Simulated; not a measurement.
# BaWO₄: crystal structure

BaWO₄ (space group I4₁/a, No. 88); a = 5.689 Å and c = 12.866 Å. This is the relaxed structure, by PBE.

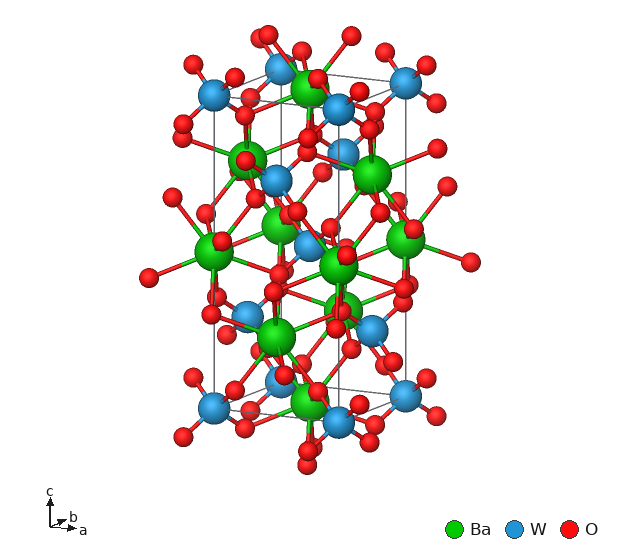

The frame is the conventional cell. Atoms beyond the cell are drawn where they complete the neighbours of those inside.

**How many O atoms surround each Ba, and how far away?** Eight O, 2.78–2.82 Å away.

**By how many O atoms is W surrounded, and in which shape?** Four O, at the corners of a tetrahedron, 1.80 Å away.

**And seen from O: to which atoms is it bound?** To two Ba and one W.

Measured cost: 3.2 min on 1 thread of Intel Xeon Platinum 8488C (Sapphire Rapids), shared host (cell relaxation, PBE, BaWO4, 12 atoms, k-mesh 7×7×7, cutoff 420 eV).
